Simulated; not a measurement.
**InAgP2S6(010) slab (80 atoms): geometry optimisation**

Aim: bring InAgP2S6(010) slab (80 atoms) to a nearby minimum of the energy and see what moves.

Calculated with an electronic-structure code; Kohn-Sham DFT, PBE, PAW (set soft_2), plane waves.

## Step 1: Set-up

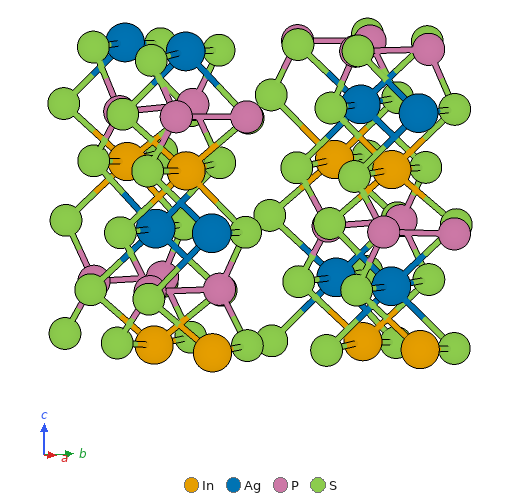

The starting structure, seen from the side, with the c axis up (indium orange, silver blue, phosphorus pink, sulfur green).

The cell holds 80 atoms: 8 In, 8 Ag, 16 P and 48 S. Cell: a = 12.364 Å, b = 12.957 Å, c = 23.175 Å, α = 90.0°, β = 90.0°, γ = 90.0°. It derives from InAgP2S6 (P-31c, COD entry). P-31c (COD entry) InAgP2S6 (cell 6.182, 6.182, 12.96, 90, 90, 120), (010) slab of 2 repeat layers, 2 x 1 surface cells, 14 Å of vacuum; atoms within 3.21 Å of the bottom held; every coordinate displaced by a Gaussian of 0.05 Å. Vacuum lies along c.

What the set-up can't give: Sampling is at Γ alone, for a cell whose shortest periodic width is 12 Å.

## Step 2: Single point at the start

The forces at the start show how far the geometry lies from a minimum of this functional.

File input.yaml:

```yaml
crystal:
  lattice:
    - [12.364, 0.0, 0.0]
    - [0.0, 12.957, 0.0]
    - [0.0, 0.0, 23.17475]
  atoms:
    - { symbol: In, position: [0.4867, 0.7501, 0.30946] }
    - { symbol: In, position: [0.47833, 0.24813, 0.30839] }
    - { symbol: Ag, position: [0.23684, 0.75451, 0.38719] }
    - { symbol: Ag, position: [0.48636, 0.24975, 0.4597] }
    - { symbol: P, position: [0.48676, 0.8422, 0.46595] }
    - { symbol: P, position: [0.48273, 0.66743, 0.46009] }
    - { symbol: P, position: [0.24265, 0.16796, 0.38632] }
    - { symbol: P, position: [0.23497, 0.33544, 0.39032] }
    - { symbol: S, position: [0.05747, 0.87805, 0.38977] }
    - { symbol: S, position: [0.32021, 0.87591, 0.30359] }
    - { symbol: S, position: [0.33161, 0.87607, 0.46591] }
    - { symbol: S, position: [0.14452, 0.61936, 0.46644] }
    - { symbol: S, position: [0.40796, 0.6167, 0.38653] }
    - { symbol: S, position: [0.15283, 0.6222, 0.30376] }
    - { symbol: S, position: [0.15807, 0.12368, 0.46382] }
    - { symbol: S, position: [0.16038, 0.12055, 0.31697] }
    - { symbol: S, position: [0.39415, 0.1181, 0.37923] }
    - { symbol: S, position: [0.08296, 0.37692, 0.38072] }
    - { symbol: S, position: [0.30927, 0.36679, 0.46053] }
    - { symbol: S, position: [0.31645, 0.38124, 0.31389] }
    - { symbol: In, position: [0.23647, 0.7506, 0.54037] }
    - { symbol: In, position: [0.23331, 0.25073, 0.541] }
    - { symbol: Ag, position: [0.4899, 0.74418, 0.61772] }
    - { symbol: Ag, position: [0.24278, 0.24276, 0.69595] }
    - { symbol: P, position: [0.23314, 0.83746, 0.69342] }
    - { symbol: P, position: [0.2364, 0.66146, 0.69517] }
    - { symbol: P, position: [0.49405, 0.1608, 0.61236] }
    - { symbol: P, position: [0.486, 0.33945, 0.62035] }
    - { symbol: S, position: [0.30839, 0.88338, 0.62133] }
    - { symbol: S, position: [0.06487, 0.87821, 0.53993] }
    - { symbol: S, position: [0.07645, 0.87429, 0.69873] }
    - { symbol: S, position: [0.39468, 0.61865, 0.69408] }
    - { symbol: S, position: [0.16443, 0.61753, 0.62338] }
    - { symbol: S, position: [0.40159, 0.61399, 0.53431] }
    - { symbol: S, position: [0.41451, 0.11895, 0.69479] }
    - { symbol: S, position: [0.39843, 0.12422, 0.54665] }
    - { symbol: S, position: [0.14174, 0.12265, 0.61515] }
    - { symbol: S, position: [0.33218, 0.37658, 0.60836] }
    - { symbol: S, position: [0.06207, 0.37844, 0.68925] }
    - { symbol: S, position: [0.06935, 0.37936, 0.54873] }
    - { symbol: In, position: [0.99029, 0.74968, 0.31077] }
    - { symbol: In, position: [0.98502, 0.24944, 0.30993] }
    - { symbol: Ag, position: [0.73196, 0.75117, 0.38705] }
    - { symbol: Ag, position: [0.98636, 0.24734, 0.46523] }
    - { symbol: P, position: [0.98591, 0.83341, 0.46032] }
    - { symbol: P, position: [0.98745, 0.66245, 0.46394] }
    - { symbol: P, position: [0.74109, 0.16621, 0.3843] }
    - { symbol: P, position: [0.73623, 0.33501, 0.38615] }
    - { symbol: S, position: [0.56221, 0.88868, 0.39089] }
    - { symbol: S, position: [0.83071, 0.87592, 0.30763] }
    - { symbol: S, position: [0.83171, 0.88049, 0.46845] }
    - { symbol: S, position: [0.64785, 0.62523, 0.46749] }
    - { symbol: S, position: [0.91352, 0.6173, 0.38711] }
    - { symbol: S, position: [0.65277, 0.61665, 0.30282] }
    - { symbol: S, position: [0.66023, 0.11662, 0.45934] }
    - { symbol: S, position: [0.64678, 0.11258, 0.31582] }
    - { symbol: S, position: [0.89237, 0.1213, 0.37835] }
    - { symbol: S, position: [0.58242, 0.38114, 0.38101] }
    - { symbol: S, position: [0.80593, 0.37882, 0.46145] }
    - { symbol: S, position: [0.82091, 0.37892, 0.31465] }
    - { symbol: In, position: [0.73614, 0.7511, 0.53862] }
    - { symbol: In, position: [0.73204, 0.25551, 0.54038] }
    - { symbol: Ag, position: [0.98476, 0.7472, 0.6177] }
    - { symbol: Ag, position: [0.73153, 0.25437, 0.69545] }
    - { symbol: P, position: [0.73852, 0.83935, 0.69423] }
    - { symbol: P, position: [0.7328, 0.66493, 0.69291] }
    - { symbol: P, position: [0.98936, 0.16075, 0.61722] }
    - { symbol: P, position: [0.97963, 0.33367, 0.61552] }
    - { symbol: S, position: [0.80991, 0.8827, 0.61758] }
    - { symbol: S, position: [0.56884, 0.87943, 0.53677] }
    - { symbol: S, position: [0.57235, 0.88202, 0.70018] }
    - { symbol: S, position: [0.895, 0.62576, 0.69734] }
    - { symbol: S, position: [0.66569, 0.62351, 0.61789] }
    - { symbol: S, position: [0.89804, 0.6163, 0.53435] }
    - { symbol: S, position: [0.91133, 0.12188, 0.6889] }
    - { symbol: S, position: [0.90788, 0.1141, 0.54514] }
    - { symbol: S, position: [0.65033, 0.12487, 0.613] }
    - { symbol: S, position: [0.82888, 0.37851, 0.61027] }
    - { symbol: S, position: [0.55527, 0.38364, 0.69201] }
    - { symbol: S, position: [0.57188, 0.38085, 0.54626] }
kpoints:
  mp_grid: { grid: [1, 1, 1] }
hamiltonian:
  xc: pbe
scf:
  occupations: { method: gaussian, width: 0.05 }
output:
  forces: true
  populations: intrinsic
  dos:
    method: { smearing: { sigma: 0.1 } }
    de: 0.1
    projected: { site_lists: { Ag: [Ag], In: [In], P: [P], S: [S] } }
  eigenvalues: true
```

Command:

```console
$ dft run input.yaml --threads 4 --pin off --max-ram 8192MiB --backend cpu --events-out ev --progress --plain --runs-dir out
```

Numbers of over 12 decimals in the logs are rounded to 6 here.

Output:

```text
Engine: dft, aarch64-unknown-linux-gnu
Pseudopotentials: kind: paw
Pseudopotential: In, paw, valence charge 13, recommended cutoff 420 eV (normal), In.paw
Pseudopotential: Ag, paw, valence charge 19, recommended cutoff 420 eV (normal), Ag.paw
Pseudopotential: P, paw, valence charge 5, recommended cutoff 420 eV (normal), P.paw
Pseudopotential: S, paw, valence charge 6, recommended cutoff 420 eV (normal), S.paw
Functional definition: PBE
  parameter kappa = 0.804
  parameter beta = 0.066725
  exchange = pbe_x(kappa = kappa, mu = beta*pi^2/3)
  correlation = pbe_c(beta = beta)
Crystal: 80 atoms, lattice volume = 3712.603 Å³
Basis set: ecut = 420 eV, 72567 PW (Γ), exchange–correlation on 180×180×320 points (8 copies of the dense FFT grid, shifted against one another)
Bands: 392, of which v1, the nominal top of the filled ones, is band 312 counted from 1 (311 counted from 0)
Symmetry: 1 space group operations
Space group: P1 (ITA 1), of the structure as read, at distance tolerance 1.5e-4 Å
k-points: 1
Non-local potential: In, projectors of the file, l = 0: 2, l = 1: 2, l = 2: 2, l = 3: 2
Non-local potential: Ag, projectors of the file, l = 0: 3, l = 1: 2, l = 2: 2, l = 3: 1
Non-local potential: P, projectors of the file, l = 0: 2, l = 1: 2, l = 2: 2
Non-local potential: S, projectors of the file, l = 0: 2, l = 1: 2, l = 2: 2
PAW form: soft (Blöchl's): semilocal exchange-correlation on the pseudo side does not see the compensation charge
PAW one-centre angular grid: In, 590 points (default); XC on 64 Gauss nodes
PAW one-centre angular grid: Ag, 590 points (default); XC on 64 Gauss nodes
PAW one-centre angular grid: P, 110 points (default); XC on 64 Gauss nodes
PAW one-centre angular grid: S, 110 points (default); XC on 64 Gauss nodes
Initial density: superposition of atomic densities (neutral atoms: chi_scale 0, normalization atom), corrected by the library's trained network
Initial wavefunctions: pseudopotential atomic-orbital guess
Functional: x = pbe(κ = 0.804, μ = 0.219515), c = pbe(β = 0.066725)
SCF iter   1: F=—  HF=-160903.692851 eV  |F-HF|=—  |Δ(HF+E_count)|=         —  Δρ=5.07e-3  dr2=6.44e0  ethr=1.77e-3  ⟨swp⟩=8.0  Hψ=2003  notcnv=0  defer=35
preconditioner: auto → LDOS  [metal: Δε(μ)=0.039 eV  Ē_g=10.162 eV  σ=0.050 eV  W_gap=0.41  n_scr=524 (ndim 8)  ℏωp=14.4 eV  f_vac=0.487  D(μ)=50.63/eV (n_scr^D=254)  β→1.0]
SCF iter   2: F=—  HF=-160903.825458 eV  |F-HF|=—  |Δ(HF+E_count)|=   1.33e-1  Δρ=6.93e-3  dr2=1.10e1  ethr=1.03e-3  ⟨swp⟩=2.0  Hψ=454  notcnv=0  defer=68
SCF iter   3: F=—  HF=-160903.349936 eV  |F-HF|=—  |Δ(HF+E_count)|=   4.76e-1  Δρ=1.77e-3  dr2=4.94e-1  ethr=1.03e-3  ⟨swp⟩=2.0  Hψ=325  notcnv=0  defer=68
SCF iter   4: F=—  HF=-160903.345908 eV  |F-HF|=—  |Δ(HF+E_count)|=   4.03e-3  Δρ=1.00e-3  dr2=1.80e-1  ethr=7.91e-5  ⟨swp⟩=1.0  Hψ=451  notcnv=0  defer=68
SCF iter   5: F=—  HF=-160903.340784 eV  |F-HF|=—  |Δ(HF+E_count)|=   5.12e-3  Δρ=8.08e-4  dr2=7.74e-2  ethr=2.89e-5  ⟨swp⟩=2.0  Hψ=515  notcnv=0  defer=68
SCF iter   6: F=—  HF=-160903.338068 eV  |F-HF|=—  |Δ(HF+E_count)|=   2.72e-3  Δρ=6.26e-4  dr2=6.24e-2  ethr=1.24e-5  ⟨swp⟩=2.0  Hψ=325  notcnv=0  defer=68
SCF iter   7: F=—  HF=-160903.335570 eV  |F-HF|=—  |Δ(HF+E_count)|=   2.50e-3  Δρ=4.04e-4  dr2=2.88e-2  ethr=1.00e-5  ⟨swp⟩=1.0  Hψ=324  notcnv=0  defer=68
SCF iter   8: F=—  HF=-160903.334526 eV  |F-HF|=—  |Δ(HF+E_count)|=   1.04e-3  Δρ=2.83e-4  dr2=7.34e-3  ethr=4.62e-6  ⟨swp⟩=2.0  Hψ=326  notcnv=0  defer=68
SCF iter   9: F=—  HF=-160903.334126 eV  |F-HF|=—  |Δ(HF+E_count)|=   3.99e-4  Δρ=1.69e-4  dr2=3.21e-3  ethr=1.18e-6  ⟨swp⟩=2.0  Hψ=389  notcnv=0  defer=68
SCF iter  10: F=—  HF=-160903.333955 eV  |F-HF|=—  |Δ(HF+E_count)|=   1.72e-4  Δρ=1.11e-4  dr2=1.97e-3  ethr=5.14e-7  ⟨swp⟩=2.0  Hψ=494  notcnv=0  defer=68
[...]
SCF iter  15: F=—  HF=-160903.334955 eV  |F-HF|=—  |Δ(HF+E_count)|=   1.11e-3  Δρ=2.28e-5  dr2=4.22e-5  ethr=1.41e-8  ⟨swp⟩=2.0  Hψ=329  notcnv=0  defer=68
SCF iter  16: F=—  HF=-160903.334957 eV  |F-HF|=—  |Δ(HF+E_count)|=   2.28e-6  Δρ=1.20e-5  dr2=1.29e-5  ethr=6.76e-9  ⟨swp⟩=2.0  Hψ=504  notcnv=0  defer=68
SCF iter  17: F=—  HF=-160903.334958 eV  |F-HF|=—  |Δ(HF+E_count)|=   1.22e-6  Δρ=9.76e-6  dr2=7.95e-6  ethr=2.07e-9  ⟨swp⟩=2.0  Hψ=496  notcnv=0  defer=68
SCF iter  18: F=—  HF=-160903.334959 eV  |F-HF|=—  |Δ(HF+E_count)|=   7.04e-7  Δρ=8.07e-6  dr2=5.59e-6  ethr=1.27e-9  ⟨swp⟩=1.0  Hψ=324  notcnv=0  defer=68
SCF iter  19: F=—  HF=-160903.334960 eV  |F-HF|=—  |Δ(HF+E_count)|=   8.38e-7  Δρ=5.06e-6  dr2=2.29e-6  ethr=8.96e-10  ⟨swp⟩=1.0  Hψ=324  notcnv=0  defer=68
SCF iter  20: F=—  HF=-160903.334960 eV  |F-HF|=—  |Δ(HF+E_count)|=   2.92e-7  Δρ=3.57e-6  dr2=1.15e-6  ethr=3.66e-10  ⟨swp⟩=2.0  Hψ=345  notcnv=0  defer=68
SCF iter  21: F=—  HF=-160903.334961 eV  |F-HF|=—  |Δ(HF+E_count)|=   6.99e-7  Δρ=2.05e-6  dr2=3.50e-7  ethr=1.85e-10  ⟨swp⟩=2.0  Hψ=403  notcnv=0  defer=68
SCF iter  22: F=—  HF=-160903.334961 eV  |F-HF|=—  |Δ(HF+E_count)|=   1.28e-7  Δρ=1.55e-6  dr2=2.21e-7  ethr=5.61e-11  ⟨swp⟩=2.0  Hψ=499  notcnv=0  defer=68
SCF iter  23: F=—  HF=-160903.334961 eV  |F-HF|=—  |Δ(HF+E_count)|=   6.04e-8  Δρ=1.01e-6  dr2=1.04e-7  ethr=3.54e-11  ⟨swp⟩=1.0  Hψ=324  notcnv=0  defer=68
SCF iter  24: F=-160903.334961 eV  HF=-160903.334961 eV  |F-HF|=3.57e-8  |Δ(HF+E_count)|=   1.16e-7  Δρ=9.07e-7  dr2=5.03e-8  ethr=1.60e-11  ⟨swp⟩=16.0  Hψ=2354  notcnv=0
SCF 1 converged in 24 iterations: F = -160903.334961 eV  dr2 = 5.03e-8
  greatest PAW one-centre occupation: 1.000 electrons in one spin orbital (limit 2), on the Ag atom at site 62 (counted from 0), in its partial waves of l = 0
SCF converged after 24 iterations
Free energy (F): -160903.334961 eV
Harris-Foulkes:  -160903.334961 eV  (|F-HF|=3.57e-8)
Internal energy: -160903.211383 eV  (E = F + TS)
E sigma→0 (E₀):  -160903.273172 eV
Entropy (-TS):   -0.123578 eV (-1.545 meV/atom)
Fermi energy:    0.009568 eV
--- Per-component energies (eV) ---
  E_band       = -7824.681171
  E_kinetic    = 12412.955431
  E_local      = -301496.539891  (includes V_loc(G=0)·N_el)
  E_nonlocal   = 5512.738049
  E_hartree    = 144828.055850
  E_xc         = -8814.349291
  E_vxc        = -7797.367248  (∫ρ·V_xc dr)
  E_paw        = -102401.969625  (= ΣΔE_a)
  E_vpaw       = -6112.547243  (= ΣTr[D̂ρ^β])
  E_aug_tail   = 0.002860  (compensation charges beyond the density's cutoff)
  E_ewald      = 89055.895234
  E_smearing   = -0.123578  (= −TS)
  E_closure    = -0.000000  (closes the sum)
  Σ components = -160903.334961   (vs F -160903.334961, Δ=0.00e0)
--- Forces (eV/Å), atoms counted from 1 ---
  atom   1  In     0.15732904    -0.00219539     0.29195918
  atom   2  In     0.42516285     0.29186254     0.57853427
  atom   3  Ag     0.03961595    -0.15185849    -0.97546764
  atom   4  Ag     0.24816255    -0.08126029     0.14799585
  atom   5  P      1.02806061    -0.84865492    -1.59377614
  atom   6  P      0.30400111    -0.53324754     0.50257324
  atom   7  P     -1.64213909    -0.87111720     0.88859852
  atom   8  P      0.49724874    -0.21029833    -3.05899512
  atom   9  S      1.13056246     0.97035127    -0.53041165
  atom  10  S      0.62990681    -1.45545258     0.06484075
  atom  11  S     -1.61038567     0.73955679     0.02141952
  atom  12  S      0.45122127    -0.00787510     0.00720411
  atom  13  S      0.17744337     0.09353095     0.62441715
  atom  14  S     -0.59123670     1.56822572     0.08722605
[...]
atom  79  S      0.48238481     0.03801014     0.94574492
  atom  80  S     -0.30119466     0.19259006    -0.30686696
  max |Σ_I F_I| component: 6.34e-6 eV/Å
--- Band table (eV) ---
  k-point 0: bands = ["-91.0234", "-90.9121", "-90.9083", "-90.8939", [... 376 levels ...], "4.8027", "4.8080", "4.8693", "4.9356", "4.9873", "5.0297", "5.0472", "5.0867", "5.1154", "5.1582", "5.1755", "5.1917"]
--- intrinsic populations: 80 sites ---
  site symbol       q [e]
     0     In     12.5487
     1     In     12.5730
     2     Ag     18.3614
[...]
79      S      6.4099
  spilling = 0.000000 (of n_electrons = 624.000000)
```

Run time: 69 s. Hardware: 4 threads of Arm Neoverse V2, shared host; peak memory 4.3 GiB.

In the SCF lines HF is the Harris–Foulkes energy and dr2 the Hartree energy of the density residual, in eV; the loop may stop once dr2 is under the threshold and the program's other checks hold. Hψ counts applications of the Hamiltonian.

Read from the output:

```
free energy                             : -160903.3350 eV
free energy per atom                    : -2011.2917 eV/atom
SCF cycles                              : 24
r.m.s. force component                  : 0.813 eV/Å
longest force                           : 3.818 eV/Å
Fermi energy                            : 0.009568 eV
levels partly filled by over 2 per cent : 5
```

The r.m.s. force component of 0.81 eV/Å sets the starting point.

Neighbours are counted within 2.58 Å (S-P), 3.23 Å (S-Ag), 3.18 Å (S-In), 2.42 Å (P-P).

Length of the force by element and coordination:

```csv
element,coordination,atoms,mean length of the force (eV/Å),spread,least,most
Ag,all,8,0.530,0.271,0.120,0.988
Ag,4,2,0.508,0.0709,0.437,0.579
Ag,6,6,0.537,0.309,0.120,0.988
In,all,8,0.579,0.170,0.332,0.835
In,4,4,0.487,0.174,0.332,0.775
In,6,4,0.671,0.104,0.547,0.835
P,all,16,2.07,0.813,0.724,3.82
P,3,4,1.77,0.354,1.16,1.99
P,4,12,2.17,0.895,0.724,3.82
S,all,48,1.10,0.558,0.252,2.84
S,2,16,1.04,0.529,0.269,1.91
S,3,32,1.14,0.569,0.252,2.84
```

[end of part 1 of 3]

[Logs are printed without paths, hosts, clocks, repeated set-up lines and the standing remarks that a program may print on its own settings, such as how far it seeks lower states.]

[Hosts, paths, dates, database ids (printed as entryN), source tags and the programs' standing remarks are cut or masked in the printed files.]
